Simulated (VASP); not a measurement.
# BaZnPF: formation energy of a vacancy on the Zn site, part 10 of 10

Aim: the formation energy and local structure of a vacancy on the Zn site in BaZnPF. The start is a cell from a database of measured crystal structures.

VASP 6.6.1, plane waves and PAW; the level of theory is named at each step.

So far. Step 9 (Relax the defect, with spin, charge 2): The 4 first neighbours (P) lie 2.53 Å from the site in the perfect crystal and 2.50 Å on average after the relaxation (-0.9 %). Step 9 (Relax the defect, with spin, charge 2): Levels at the Fermi energy are partly filled: the carrier is shared among close levels or spread over a band.

## (10) The defect cell, charge -2

This step: PBE; plane waves and PAW (Ba_sv, Zn, P, F) (VASP 6.6.1).

This cell carries charge -2, set by NELECT and balanced by a uniform background.

File INCAR:

```
SYSTEM = Ba8Zn7P8F8
PREC = Normal
ENCUT = 400
EDIFF = 1E-05
NELM = 120
ISMEAR = 0
SIGMA = 0.05
LREAL = Auto
ALGO = Fast
GGA = PE
NELECT = 262
NBANDS = 152
LORBIT = 11
LWAVE = True
LCHARG = .FALSE.
NCORE = 4
LASPH = .TRUE.
IBRION = 2
NSW = 50
ISIF = 2
EDIFFG = -0.03
POTIM = 0.4
MAXMIX = 40
ISYM = 0
```

File POSCAR:

```
Ba8Zn7P8F8
1.0
    8.3788182522      0.0000000000      0.0000000000
    0.0000000000      8.3788182522      0.0000000000
    0.0000000000      0.0000000000      9.5549875554
Ba Zn P F
8 7 8 8
Direct
    0.0000000000      0.2500000000      0.6700992200
    0.0000000000      0.7500000000      0.6700992200
    0.5000000000      0.2500000000      0.6700992200
    0.5000000000      0.7500000000      0.6700992200
    0.2500000000      0.0000000000      0.3299007800
    0.2500000000      0.5000000000      0.3299007800
    0.7500000000      0.0000000000      0.3299007800
    0.7500000000      0.5000000000      0.3299007800
    0.0000000000      0.5000000000      0.0000000000
    0.5000000000      0.0000000000      0.0000000000
    0.5000000000      0.5000000000      0.0000000000
    0.2525866300      0.2507539400      0.0008918000
    0.2493921800      0.7531094800      0.9964530100
    0.7484895500      0.2508698300      0.0056559600
    0.7472628700      0.7461364700      0.9982314400
    0.2534704400      0.9991585700      0.8565550900
    0.2500000000      0.5000000000      0.8523970100
    0.7449205300      0.0005498900      0.8562141500
    0.7500000000      0.5000000000      0.8523970100
    0.0009808000      0.2489961000      0.1451821100
    0.0023203700      0.7492956200      0.1470417800
    0.5000000000      0.2500000000      0.1476029900
    0.5000000000      0.7500000000      0.1476029900
    0.0000000000      0.0000000000      0.5000000000
    0.0000000000      0.5000000000      0.5000000000
    0.5000000000      0.0000000000      0.5000000000
    0.5000000000      0.5000000000      0.5000000000
    0.2500000000      0.2500000000      0.5000000000
    0.2500000000      0.7500000000      0.5000000000
    0.7500000000      0.2500000000      0.5000000000
    0.7500000000      0.7500000000      0.5000000000
```

File KPOINTS:

```
Automatic mesh
0
Gamma
2 2 1
0 0 0
```

The projector-augmented-wave data sets are Ba_sv, Zn, P and F (PBE family, release 64).

Started as:

```
> mpirun -np 4 vasp_std
```

What it wrote:

```text
[... set-up lines as in an earlier step ...]
 entering main loop
       N       E                     dE             d eps       ncg     rms          rms(c)
DAV:   1     0.258323469507E+04    0.25832E+04   -0.99808E+04  1224   0.148E+03
DAV:   2     0.282082939286E+03   -0.23012E+04   -0.22122E+04  1312   0.402E+02
DAV:   3    -0.117228093860E+03   -0.39931E+03   -0.39301E+03  1360   0.181E+02
DAV:   4    -0.143449759432E+03   -0.26222E+02   -0.26062E+02  1456   0.465E+01
DAV:   5    -0.144678448867E+03   -0.12287E+01   -0.12272E+01  1856   0.895E+00BRMIX: very serious problems
 the old and the new charge density differ
 old charge density:   260.00000 new  262.00015
    0.227E+01
RMM:   6    -0.131860846952E+03    0.12818E+02   -0.54781E+01  1218   0.184E+01    0.152E+01
RMM:   7    -0.132021189341E+03   -0.16034E+00   -0.12855E+01  1392   0.804E+00    0.798E+00
RMM:   8    -0.132044783138E+03   -0.23594E-01   -0.24083E+00  1455   0.355E+00    0.403E+00
RMM:   9    -0.132073051734E+03   -0.28269E-01   -0.64825E-01  1461   0.254E+00    0.883E-01
[...]
[... from here on, the cycles between the ionic steps are left out ...]
   2 F= -.13237673E+03 E0= -.13237673E+03  d E =-.275415E+00
[...]
WARNING in EDDRMM: call to ZHEGV failed, returncode =   8  4    120
   3 F= -.13262352E+03 E0= -.13262352E+03  d E =-.522204E+00
   4 F= -.13267470E+03 E0= -.13267470E+03  d E =-.511812E-01
[...]
WARNING in EDDRMM: call to ZHEGV failed, returncode =   6  3     75
WARNING in EDDRMM: call to ZHEGV failed, returncode =   6  3     81
   5 F= -.13274599E+03 E0= -.13274599E+03  d E =-.122469E+00
   6 F= -.13274644E+03 E0= -.13274644E+03  d E =-.122921E+00
   7 F= -.13275752E+03 E0= -.13275752E+03  d E =-.110827E-01
   8 F= -.13276071E+03 E0= -.13276071E+03  d E =-.142668E-01
   9 F= -.13276086E+03 E0= -.13276086E+03  d E =-.144152E-01
  10 F= -.13276398E+03 E0= -.13276398E+03  d E =-.312706E-02
  11 F= -.13276390E+03 E0= -.13276390E+03  d E =-.303965E-02
  12 F= -.13276437E+03 E0= -.13276437E+03  d E =-.351391E-02
  13 F= -.13276638E+03 E0= -.13276638E+03  d E =-.201112E-02
 trial-energy change:   -0.002011  1 .order   -0.002077   -0.002850   -0.001304
 step:   5.8535(harm=  5.8535)  dis= 0.01594  next Energy=  -132.766997 (dE=-0.263E-02)
 reached required accuracy - stopping structural energy minimisation
 writing wavefunctions
```

Wall time 4.9 min (4 MPI ranks of Intel Xeon Platinum 8488C (Sapphire Rapids), shared host); peak memory 0.8 GiB.

Parts of OUTCAR (step 10):

```text
  Total        2.5696018      2.5706209     -1.7198946     -0.0066370     -0.0021080      0.0309103
  in kB        6.1373479      6.1397820     -4.1078706     -0.0158521     -0.0050348      0.0738276
  external PRESSURE =       2.7230864 kB  Pullay stress =       0.0000000 kB

 POSITION                                       TOTAL-FORCE (eV/Angst)
 -----------------------------------------------------------------------------------
      8.37857      2.07285      6.47521        -0.006000      0.017939     -0.010081
      8.37802      6.30542      6.47625        -0.003855     -0.018521     -0.011777
      4.18948      2.07152      6.43549         0.006419      0.022807      0.003691
      4.18937      6.30705      6.43672         0.004041     -0.022455      0.000251
      2.07370      8.37840      3.08420         0.013637      0.000101      0.004512
      2.07212      4.18953      3.12373         0.018622     -0.000794     -0.009216
      6.30567      8.37758      3.08207        -0.014643      0.002868      0.009530
      6.30765      4.18951      3.12103        -0.021031     -0.003905     -0.003082
      0.00007      4.18861      0.12154         0.000296      0.003005      0.011452
      4.18817      0.00061      9.43526         0.014961     -0.003077     -0.005614
      4.18552      4.18950      0.00399         0.001685     -0.001304      0.000450
      1.95387      1.95292      0.00108        -0.005357      0.000789      0.008362
      1.95303      6.42879      9.55410        -0.009780     -0.004479      0.016754
      6.42737      1.95244      0.00391        -0.000083     -0.007858     -0.009936
[...]
-----------------------------------------------------------------------------------
    total drift:                                0.001085     -0.007348      0.015873

  FREE ENERGIE OF THE ION-ELECTRON SYSTEM (eV)
  ---------------------------------------------------
  free  energy   TOTEN  =      -132.7663807936 eV

  energy  without entropy=     -132.7663807936  energy(sigma->0) =     -132.76638079

[... 3 parts as in an earlier step ...]

[... 1 further part left out ...]
[key lines of the parts left out:]
E-fermi :   3.2983
```

The steps of the relaxation:

```tsv
step	energy less that of the first step (eV)	largest force (eV/Å)
1	0.0000	0.9616
2	-0.2754	0.7498
3	-0.5222	0.3013
4	-0.5734	0.2321
5	-0.6447	0.1400
6	-0.6451	0.1454
7	-0.6562	0.0792
8	-0.6594	0.0756
9	-0.6595	0.0924
10	-0.6627	0.0529
11	-0.6626	0.0822
12	-0.6631	0.0566
13	-0.6651	0.0296
```

The atoms that moved most (Å):

```tsv
atom	dx	dy	dz	length
Zn15	0.164	0.172	0.019	0.238
Zn14	0.156	-0.150	-0.050	0.222
Zn12	-0.163	-0.148	-0.007	0.220
Zn13	-0.137	0.119	0.033	0.184
Zn9	0.000	-0.001	0.122	0.122
Zn10	-0.001	0.001	-0.120	0.120
P20	-0.006	0.055	0.091	0.107
P16	0.019	0.009	-0.104	0.106
```

Final coordinates:

```cif
data_structure
_symmetry_space_group_name_H-M 'P 1'
_symmetry_Int_Tables_number 1
_cell_length_a 8.3788
_cell_length_b 8.3788
_cell_length_c 9.5550
_cell_angle_alpha 90.000
_cell_angle_beta 90.000
_cell_angle_gamma 90.000
_cell_volume 670.80
loop_
_atom_site_label
_atom_site_type_symbol
_atom_site_fract_x
_atom_site_fract_y
_atom_site_fract_z
_atom_site_occupancy
Ba1 Ba 0.99997 0.24739 0.67768 1
Ba2 Ba 0.99991 0.75254 0.67779 1
Ba3 Ba 0.50001 0.24723 0.67352 1
Ba4 Ba 0.50000 0.75274 0.67365 1
Ba5 Ba 0.24749 0.99995 0.32278 1
Ba6 Ba 0.24730 0.50002 0.32692 1
Ba7 Ba 0.75257 0.99985 0.32256 1
Ba8 Ba 0.75281 0.50001 0.32664 1
Zn9 Zn 0.00001 0.49990 0.01272 1
Zn10 Zn 0.49985 0.00007 0.98747 1
Zn11 Zn 0.49954 0.50001 0.00042 1
Zn12 Zn 0.23319 0.23308 0.00011 1
Zn13 Zn 0.23309 0.76727 0.99991 1
Zn14 Zn 0.76710 0.23302 0.00041 1
Zn15 Zn 0.76682 0.76663 0.00024 1
P16 P 0.25572 0.00021 0.84565 1
P17 P 0.24774 0.50015 0.85607 1
P18 P 0.74419 0.99991 0.84560 1
P19 P 0.75160 0.49970 0.85644 1
P20 P 0.00023 0.25559 0.15473 1
P21 P 0.00002 0.74401 0.15474 1
P22 P 0.50008 0.24793 0.14433 1
P23 P 0.49992 0.75194 0.14441 1
F24 F 0.99991 0.99989 0.50022 1
F25 F 0.99993 0.49999 0.50746 1
F26 F 0.50014 0.99994 0.49290 1
F27 F 0.50019 0.50003 0.50018 1
F28 F 0.24896 0.24894 0.50023 1
F29 F 0.24890 0.75107 0.50030 1
F30 F 0.75113 0.24887 0.50003 1
F31 F 0.75110 0.75097 0.50012 1
```

The run ended after 13 ionic steps, 0.665 eV below its first step, once the forces on the free atoms met EDIFFG = -0.03.

The 4 first neighbours (P) lie 2.53 Å from the site in the perfect crystal and 2.60 Å on average after the relaxation (+3.1 %).

## (11) Side by side

Times are for 4 MPI ranks of Intel Xeon Platinum 8488C (Sapphire Rapids), shared host. The runs compared:

```tsv
no.	charge	electronic cycles	electrons	ionic steps	free energy (TOTEN) less the lowest (eV)	pressure (GPa)	time	memory (GiB)
1	-2	120	262	13	11.00	0.2723	4.9 min	0.8
2	0	100	260	12	5.156	-2.405	4.2 min	0.8
3	2	103	258	13	0	-4.798	4.6 min	0.81
```

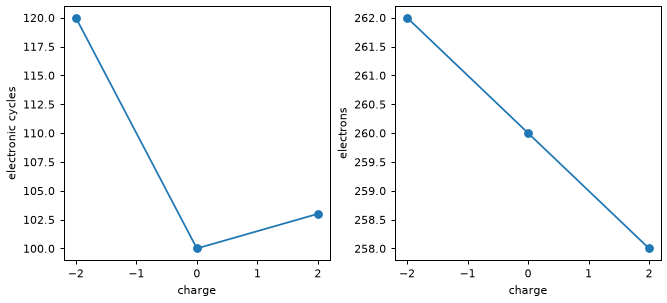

The series as plots.

## (12) Putting the energies together

This step: point defect, PBE; plane waves and PAW (VASP 6.6.1).

No new run; the numbers come from the runs before.

This step gave:

```
formation energy of the neutral defect : 1.824 eV
gap of the host                        : 0.4055 eV
dielectric constant in the correction  : 20.82
```

Formation energy by charge state (Zn from its element; gap 0.41 eV):

```tsv
charge	at valence top (eV)	at conduction bottom (eV)	correction included (eV)
0	1.82	1.82	0.00
+2	3.08	3.89	0.30
−2	1.85	1.04	0.30
```

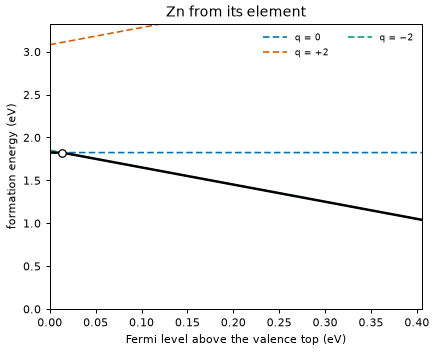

Formation energy against Fermi level; the thick line follows the lowest charge state and circles mark the transition levels.

E_f is E(defect cell) less E(perfect cell), corrected for the atoms exchanged with their references. For charge q, q times the Fermi level (the perfect cell's valence-band top plus E_F) and an image-charge term are added.

References, in eV an atom: Zn -1.102 (crystal P6_3/mmc). They were run at the supercell's cutoff and functional, without U, and count both elements from their own phases.

By charge state:

```tsv
charge	formation energy, Fermi level at the valence-band top (eV)	of which image charge (eV)	shift of the far core potentials (eV)	moment (μB)	largest move from the displaced start (Å)
-2	1.851	0.304	-0.219	no spin	0.24
0	1.824	0.000	-0.150	0.00	0.15
+2	3.082	0.304	-0.101	1.36	0.12
```

The image-charge term is the point-charge Madelung energy over a dielectric constant of 20.82 (electrons and ions), scaled by 1 − (1 − 1/ε)/3. The potential shift aligns the single-particle levels and is not added to the energies; levels within 0.4 eV of an edge, or in cells whose shift exceeds 0.2 eV, are left out, since at this cell size they may be band states; some may be the defect's own. The shift reaches 0.22 eV here; since it is left out, levels between charges can be wrong by as much, and with them the order of the charges. For a gap this small the dielectric constant converges slowly with the mesh and is likely too large, which makes the image terms too small.

Levels between neighbouring charges run, above the valence-band top: (0/-2) at 0.01 eV and (+2/0) at -0.63 eV. The gap of the perfect cell on its mesh is 0.41 eV; a level outside it means that one of its two charges is never the lower one for a Fermi level in the gap. Charges between those run are missing, so a level across them need not be a real transition.

## (13) Results

- formation energy at charge -2: 1.851 eV
- formation energy at charge 0: 1.824 eV
- formation energy at charge +2: 3.082 eV
- gap of the host: 0.405 eV

**Reading.** A vacancy on the Zn site costs 1.85 eV at charge -2, 1.82 eV at charge 0 and 3.08 eV at charge +2 with the Fermi level at the valence-band top, with every exchanged atom at the energy of its element. At charge 0: The 4 first neighbours (P) lie 2.53 Å from the site in the perfect crystal and 2.56 Å on average after the relaxation (+1.6 %). At charge +2: The 4 first neighbours (P) lie 2.53 Å from the site in the perfect crystal and 2.50 Å on average after the relaxation (-0.9 %). At charge -2: The 4 first neighbours (P) lie 2.53 Å from the site in the perfect crystal and 2.60 Å on average after the relaxation (+3.1 %). With the Fermi level at the valence-band top the lowest of the charge states run is 0, and at the conduction-band bottom -2. Semilocal functionals make the gap too small, so transition levels near the band edges are uncertain. The supercell of 32 atoms is small, so interactions between images remain.

[Lines on the potential files, build, host, timing and source positions are cut from VASP's logs without a mark.]

[Logs are printed without paths, hosts, clocks, repeated set-up lines and the standing remarks that a program may print on its own settings, such as how far it seeks lower states.]

[Hosts, paths, dates, database ids (printed as entryN), source tags and the programs' standing remarks are cut or masked in the printed files.]

[Runs that stopped without an error message from VASP are left out.]

[In band tables of VASP the shares of atoms and orbitals are scaled to a sum of 1 inside the atoms' spheres.]
